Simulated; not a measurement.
**From HSE06 to G0W0: LiBH4 (Ama2)**

Aim: the quasiparticle gap of LiBH4 (Ama2), starting from HSE06.

Method: HSE06, then G0W0 on it, plane waves, PAW, in the unnamed code.

### Step 1. The starting structure

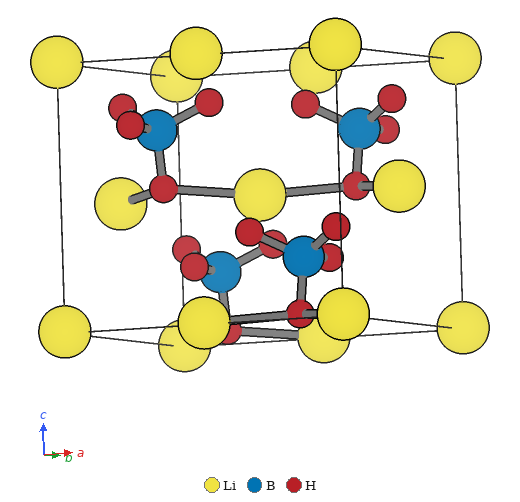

The cell as given, slightly off an axis (lithium yellow, boron blue, hydrogen red). This picture shows the conventional cell, with its axes. Bonds to atoms that aren't drawn are left out. Some periodic images of atoms are drawn too.

The cell and positions are those that the Materials Project relaxed with its own functionals (PBE, PBE+U or r2SCAN), kept fixed. The default PAW set here is soft_2. Its files were made with PBE.

### Step 2. HSE06 levels on the mesh and at listed points

HSE06 mixes in a quarter of exact exchange at short range.

This step: DFT, HSE06, plane waves, PAW.

Input file input.yaml:

```yaml
crystal:
  lattice:
    - [6.395167, 0.0, 0.0]
    - [0.0, 2.815843, 2.789496]
    - [0.0, -2.815843, 2.789496]
  atoms:
    - { symbol: Li, position: [0.5, 0.005481, 0.005481] }
    - { symbol: Li, position: [0.0, 0.005481, 0.005481] }
    - { symbol: B, position: [0.75, 0.514749, 0.981264] }
    - { symbol: B, position: [0.25, 0.981264, 0.514749] }
    - { symbol: H, position: [0.594836, 0.52733, 0.163225] }
    - { symbol: H, position: [0.405164, 0.163225, 0.52733] }
    - { symbol: H, position: [0.905164, 0.52733, 0.163225] }
    - { symbol: H, position: [0.094836, 0.163225, 0.52733] }
    - { symbol: H, position: [0.75, 0.738911, 0.773245] }
    - { symbol: H, position: [0.25, 0.773245, 0.738911] }
    - { symbol: H, position: [0.75, 0.256414, 0.810946] }
    - { symbol: H, position: [0.25, 0.810946, 0.256414] }
kpoints:
  mp_grid: { grid: [2, 4, 4] }
  band_path:
    path:
      - [0.0, 0.0, 0.0]
      - [0.0, 0.5, -0.5]
      - [0.0, 0.5046564634, -0.4953435366]
      - [0.0, 0.4953435366, 0.4953435366]
      - [0.5, 0.0, 0.0]
      - [0.5, 0.4953435366, 0.4953435366]
      - [0.5, 0.5046564634, -0.4953435366]
      - [0.5, 0.5, -0.5]
      - [0.0, 0.0, 0.3333333333]
    npoints: 1
hamiltonian:
  xc: hse06
scf:
  occupations: { method: fixed }
  n_extra_bands: 8
output:
  eigenvalues: true
```

On the command line:

```sh
dft run input.yaml --threads 3 --pin off --max-ram 64512MiB --backend cuda --events-out ev --progress --plain --runs-dir out --devices 1 --max-vram 24GiB  # rebuilt from the run's record
```

Numbers of over 12 decimals in the logs are rounded to 6 here.

Output:

```text
scf.n_extra_bands = 8 over 10 filled bands (N_el = 20.0): the run solves 18 bands
GPUs: using 1 of 1 available (devices: 1).
Engine: dft, x86_64-unknown-linux-gnu
Pseudopotentials: kind: paw
Pseudopotential: Li, paw, valence charge 3, recommended cutoff 420 eV (normal), Li.paw
Pseudopotential: B, paw, valence charge 3, recommended cutoff 420 eV (normal), B.paw
Pseudopotential: H, paw, valence charge 1, recommended cutoff 420 eV (normal), H.paw
Functional definition: HSE06
  parameter a = 0.25
  parameter omega = 0.11/bohr
  exchange = pbe_x - a*pbe_x_sr(omega) + a*exact_x_sr(omega)
  correlation = pbe_c
davidson cushion auto → on  (no smearing: the cushion is to keep the highest requested band from converging to the state above it; pin scf.eigensolver.cushion to override)
device memory: the entry about to start is reckoned to put 0.7 GiB on a device that reports 64.6 GiB free (of which the cap on the GPU budget leaves the run 24.0 GiB)
GPU FFT provider: cuFFT
GPU libraries: cuBLAS 13.8.2, cuFFT 12.4.0, cuSOLVER 12.3.4
Crystal: 12 atoms, lattice volume = 100.465 Å³
Basis set: ecut = 420 eV, 1981 PW (Γ)
Bands: 18, of which v1, the nominal top of the filled ones, is band 10 counted from 1 (9 counted from 0)
Symmetry: 4 space group operations
Space group: Ama2 (ITA 40), of the structure as read, at distance tolerance 4.6e-5 Å
k-points: 14 of 32 (time reversal used)
Non-local potential: Li, projectors of the file, l = 0: 3, l = 1: 2, l = 2: 1
Non-local potential: B, projectors of the file, l = 0: 2, l = 1: 2, l = 2: 1
Non-local potential: H, projectors of the file, l = 0: 2, l = 1: 1
PAW form: soft (Blöchl's): semilocal exchange-correlation on the pseudo side does not see the compensation charge
PAW frozen core: B, regenerated for the run's functional, and the local potential with it (the file was generated under x = pbe(κ = 0.804, μ = 0.219515), c = pbe(β = 0.066725))
PAW one-centre angular grid: Li, 110 points (default); XC on 96 Gauss nodes
PAW one-centre angular grid: B, 110 points (default); XC on 64 Gauss nodes
PAW one-centre angular grid: H, 110 points (default); XC on 64 Gauss nodes
Initial density: superposition of atomic densities (neutral atoms: chi_scale 0, normalization atom), corrected by the library's trained network
Initial wavefunctions: pseudopotential atomic-orbital guess
GPU buffer pool allocated for 32805 grid points (all kernels)
GPU transforms: local potential and band sums: pruned to the plane-wave sphere, on 45×27×27
Functional: x = pbe(κ = 0.804, μ = 0.219515), c = pbe(β = 0.066725), warm-up for x = pbe(κ = 0.804, μ = 0.219515) + 0.25 (exact − pbe) at short range (hse, ω = 0.207870 Å⁻¹), c = pbe(β = 0.066725); HSE06 as pw.x's `hse` composes it (authors' and Libxc's form: `xc: wpbeh`)
SCF iter   1: F=—  HF=-851.969673 eV  |F-HF|=—  |Δ(HF+E_count)|=         —  Δρ=1.04e-3  dr2=6.99e-4  ethr=1.77e-3  ⟨swp⟩=2.0  Hψ=1986  notcnv=0
preconditioner: auto → none  [insulator: Δε(μ)=5.424 eV  Ē_g=11.498 eV  n_scr=16 (ndim 8)  ℏωp=14.8 eV  f_vac=0.017]
SCF iter   2: F=-851.970536 eV  HF=-851.970297 eV  |F-HF|=2.39e-4  |Δ(HF+E_count)|=   6.24e-4  Δρ=4.85e-4  dr2=1.39e-4  ethr=3.50e-6  ⟨swp⟩=4.1  Hψ=705  notcnv=0  defer=1
SCF 1 stopped early in 2 iterations: F = -851.970536 eV  dr2 = 1.39e-4
  greatest PAW one-centre occupation: 1.000 electrons in one spin orbital (limit 2), on the Li atom at site 1 (counted from 0), in its partial waves of l = 0
device memory: the entry about to start is reckoned to put 1.3 GiB on a device that reports 64.6 GiB free (of which the cap on the GPU budget leaves the run 24.0 GiB)
GPU FFT provider: cuFFT
GPU libraries: cuBLAS 13.8.2, cuFFT 12.4.0, cuSOLVER 12.3.4
Initial density: handed on by an earlier stage of this run
Initial wavefunctions: those handed on with the density
GPU buffer pool allocated for 32805 grid points (all kernels)
GPU transforms: local potential and band sums: pruned to the plane-wave sphere, on 45×27×27
Functional: x = pbe(κ = 0.804, μ = 0.219515) + 0.25 (exact − pbe) at short range (hse, ω = 0.207870 Å⁻¹), c = pbe(β = 0.066725); HSE06 as pw.x's `hse` composes it (authors' and Libxc's form: `xc: wpbeh`)
Exchange kernel: α = 0.2500, screened, ω = 0.2079 Å⁻¹, Wigner–Seitz truncation, v(0) = 1021.4893 eV·Å³, q-mesh 2×4×4, nearest image of the exchange supercell L = 12.79 Å, pair-density grid 30×20×20, without the augmentation charges, whose exchange is taken in its separable form by FFT convolution over the k-point mesh (sized by the pseudopotential files, 45×27×27 at the most), smooth part of the exact exchange by density-matrix convolution in up to 1.66 GiB of GPU memory as planned if the GPU has room (build and FFT work areas not counted)
Frozen-core exchange: fock
SCF iter   1: F=—  HF=-852.732869 eV  |F-HF|=—  |Δ(HF+E_count)|=         —  Δρ=2.45e-3  dr2=3.82e-3  ethr=6.97e-6  ⟨swp⟩=7.2  Hψ=1307  notcnv=0
preconditioner: auto → none  [insulator: Δε(μ)=6.577 eV  Ē_g=13.116 eV  n_scr=16 (ndim 8)  ℏωp=14.8 eV  f_vac=0.016]
SCF iter   2: F=—  HF=-852.731676 eV  |F-HF|=—  |Δ(HF+E_count)|=   1.19e-3  Δρ=1.07e-3  dr2=7.93e-4  ethr=6.97e-6  ⟨swp⟩=3.0  Hψ=749  notcnv=0
SCF iter   3: F=—  HF=-852.734571 eV  |F-HF|=—  |Δ(HF+E_count)|=   2.89e-3  Δρ=4.70e-4  dr2=1.67e-4  ethr=2.66e-6  ⟨swp⟩=3.9  Hψ=809  notcnv=0
iter 4 solved again at ethr=8.14e-9 eV; its pass at ethr=7.97e-7 eV (dr2=1.63e-6 eV) is discarded
SCF iter   4: F=—  HF=-852.734521 eV  |F-HF|=—  |Δ(HF+E_count)|=   5.00e-5  Δρ=4.39e-5  dr2=4.58e-6  ethr=8.14e-9  ⟨swp⟩=4.0  Hψ=1409  notcnv=0
eigensolver tolerance schedule: the retry pair's looser diagonalisation over-reported the residual by 0.12 of it (diagonalisation noise at 0.12 of the residual, at the tolerance the schedule requests for it); recorded, not acted on — ethr = c·dr2/N_el stays at c = 1.0e-1
SCF iter   5: F=-852.734545 eV  HF=-852.734546 eV  |F-HF|=9.02e-7  |Δ(HF+E_count)|=   2.51e-5  Δρ=4.51e-5  dr2=1.81e-6  ethr=7.29e-9  ⟨swp⟩=4.9  Hψ=871  notcnv=0  defer=2
SCF 2 stopped early in 5 iterations: F = -852.734545 eV  dr2 = 1.81e-6
  greatest PAW one-centre occupation: 0.999 electrons in one spin orbital (limit 2), on the Li atom at site 1 (counted from 0), in its partial waves of l = 0
hybrid outer 1: dexx = +3.366e-3 eV, tail = 9.11e-6 eV
GPU FFT provider: cuFFT
GPU libraries: cuBLAS 13.8.2, cuFFT 12.4.0, cuSOLVER 12.3.4
GPU buffer pool allocated for 32805 grid points (all kernels)
GPU transforms: local potential and band sums: pruned to the plane-wave sphere, on 45×27×27
Exchange kernel: α = 0.2500, screened, ω = 0.2079 Å⁻¹, Wigner–Seitz truncation, v(0) = 1021.4893 eV·Å³, q-mesh 2×4×4, nearest image of the exchange supercell L = 12.79 Å, pair-density grid 30×20×20, without the augmentation charges, whose exchange is taken in its separable form by FFT convolution over the k-point mesh (sized by the pseudopotential files, 45×27×27 at the most), smooth part of the exact exchange by density-matrix convolution in up to 1.66 GiB of GPU memory as planned if the GPU has room (build and FFT work areas not counted)
Frozen-core exchange: fock
SCF iter   1: F=—  HF=-852.734629 eV  |F-HF|=—  |Δ(HF+E_count)|=         —  Δρ=1.78e-5  dr2=3.19e-7  ethr=2.28e-7  ⟨swp⟩=2.4  Hψ=567  notcnv=0
preconditioner: auto → none  [insulator: Δε(μ)=6.606 eV  Ē_g=13.131 eV  n_scr=16 (ndim 8)  ℏωp=14.8 eV  f_vac=0.017]
iter 2 solved again at ethr=1.34e-10 eV; its pass at ethr=1.56e-9 eV (dr2=2.67e-8 eV) is discarded
SCF iter   2: F=-852.734629 eV  HF=-852.734629 eV  |F-HF|=8.17e-10  |Δ(HF+E_count)|=   4.51e-8  Δρ=7.16e-6  dr2=3.27e-8  ethr=1.34e-10  ⟨swp⟩=2.1  Hψ=1427  notcnv=0
SCF 3 converged in 2 iterations: F = -852.734629 eV  dr2 = 3.27e-8
hybrid outer 2: dexx = +5.470e-8 eV, tail = 7.29e-8 eV, Δε = 6.62e-4 eV (about 8.22e-5 eV left of the loop's levels)
device memory: the entry about to start is reckoned to put 0.4 GiB on a device that reports 64.6 GiB free (of which the cap on the GPU budget leaves the run 24.0 GiB)
NSCF: frozen V_eff on 9 k-points, pencils in batches of 32, up to order 80
hybrid SCF converged: 2 outer / 7 inner (+2 warm-up), last move |dexx| = 5.47e-8 eV, tail = 7.29e-8 eV
Stability not checked: this state was not tested for a lower state beside it, because the functional holds exact exchange (a hybrid, or Hartree-Fock), whose exchange loop this test does not read (fock_operator; see scf.lower_state_search)
Free energy (F): -852.734629 eV
Frozen-core exchange: fock
Harris-Foulkes:  -852.734629 eV  (|F-HF|=8.17e-10)
Internal energy: -852.734629 eV  (E = F + TS)
E sigma→0 (E₀):  -852.734629 eV
Fermi energy:    -2.994390 eV
--- Per-component energies (eV) ---
  E_band       = -288.104728
  E_kinetic    = 254.989383
  E_local      = -568.043364  (includes V_loc(G=0)·N_el)
  E_nonlocal   = -31.472464
  E_hartree    = 162.571313
  E_xc         = -130.295458
  E_vxc        = -160.763969  (∫ρ·V_xc dr)
  E_exx        = -48.592477  (= α·E_x^exact, valence–valence)
  E_paw        = -185.290572  (= ΣΔE_a)
  E_vpaw       = -10.762470  (= ΣTr[D̂ρ^β])
  E_aug_tail   = -0.010341  (compensation charges beyond the density's cutoff)
  E_ewald      = -306.565537
  E_core_change = -0.025113  (= ΣΔE_core)
  E_smearing   = -0.000000  (= −TS)
  E_closure    = -0.000000  (closes the sum)
  Σ components = -852.734629   (vs F -852.734629, Δ=-1.14e-13)
--- Band table (eV; the first three rows and the last of 14) ---
  k-point 0: bands = [... 6 lower, -3.8836, -3.2486, -3.1614, -3.0779, 4.5694, 5.6469, 6.9194, 7.1793, ... 4 higher]
  k-point 1: bands = [... 6 lower, -4.1886, -3.5274, -3.5071, -2.9944, 5.1987, 6.3935, 6.8516, 7.5671, ... 4 higher]
  k-point 2: bands = [... 6 lower, -4.6742, -3.9929, -3.3113, -3.0020, 6.0099, 6.6687, 6.7924, 6.9906, ... 4 higher]
  k-point 13: bands = [... 6 lower, -4.5846, -4.5846, -3.9840, -3.9840, 4.4408, 4.4408, 7.1218, 7.1218, ... 4 higher]
```

Elapsed: 12 s, on 1 × NVIDIA H100 80GB HBM3 (shared by 3 runs) with 3 threads of AMD EPYC 7R13 (Zen 3), shared host; peak memory 1.2 GiB; 18 s of CPU time.

This step gave:

| Property | Result |
| --- | --- |
| gap | 6.597 eV |
| valence top at | k = (0.000, 0.000, 0.333) |
| conduction bottom at | Y |
| least direct gap | 7.471 eV |
| exact-exchange fraction | 0.25 |

Over mesh and listed points the gap is 6.597 eV, from k = (0.000, 0.000, 0.333) to k = (0.000, 0.500, -0.500). The least direct gap found is 7.471 eV, at k = (0.000, 0.500, -0.500). On the 2×4×4 mesh alone the same run gives 6.607 eV, so that mesh misses an edge of HSE06: 6.607 − 6.597 = +0.010 eV.

(Continued in part 2 of 2.)

[Paths, hosts, dates, memory and timing lines, banners, echoed tables and standing remarks are left out of the program output.]

[Logs are printed without paths, hosts, clocks, repeated set-up lines and the standing remarks that a program may print on its own settings, such as how far it seeks lower states.]

[Runs of the session that timed out or met a known fault of the program may be left out.]

[Cells called generated may have been cut or substituted from an entry of the Crystallography Open Database or the Materials Project.]

[Hosts, paths, dates, database ids (printed as entryN), source tags and the programs' standing remarks are cut or masked in the printed files.]

[Where an RPA ε∞ is given, it is that of the G0W0 mesh and is not shown converged in it. Names of k-points follow the symmetry that the program found, which can be lower than the space group named. Band edges on a path are those of the sampled points; other points can move an edge, and change direct to indirect where valleys lie close.]

[Hybrid gaps are those of their k-mesh and are not shown converged in it.]
